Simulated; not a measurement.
# How SrMoO₃ reflects light

SrMoO₃, cubic, space group Pm3̄m (No. 221), a = 3.953 Å. The response was computed with r²SCAN, from independent transitions between the bands, on a mesh of 10 × 10 × 10 k-points with the bands interpolated in between. The carriers enter as a Drude term with a damping of 0.05 eV, which is set by hand.

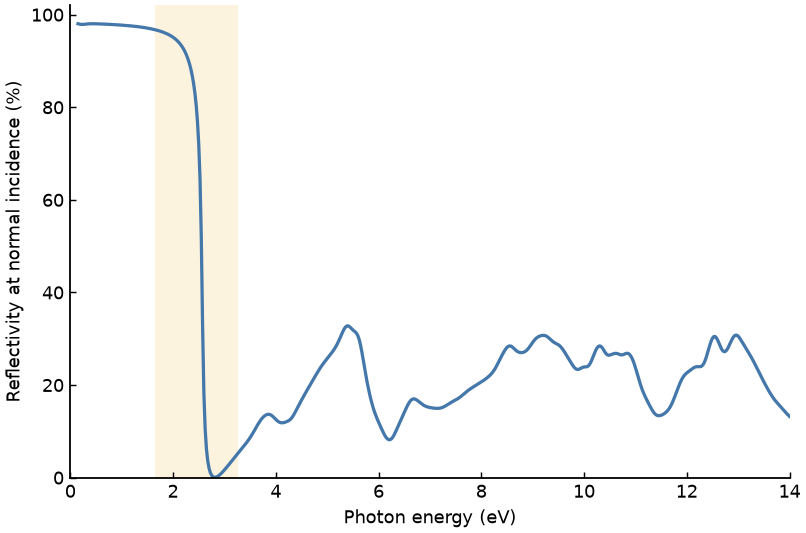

At 0.5 eV the metal reflects 98 % of the light. Within the visible range (shaded) the value runs between 0 and 97 %. Reflectivity falls under one half at 2.6 eV. The carriers alone would have a plasma energy of 5.6 eV; transitions between bands shape the curve as well.

Local fields are left out.

The run (SCF, optical response and bands, r2SCAN, SrMoO3, 5 atoms, k-mesh 8×8×8, cutoff 500 eV, dense mesh 10×10×10) took 75 s on 4 threads of Intel Xeon at 2.50GHz (Skylake/Cascade Lake), shared host.
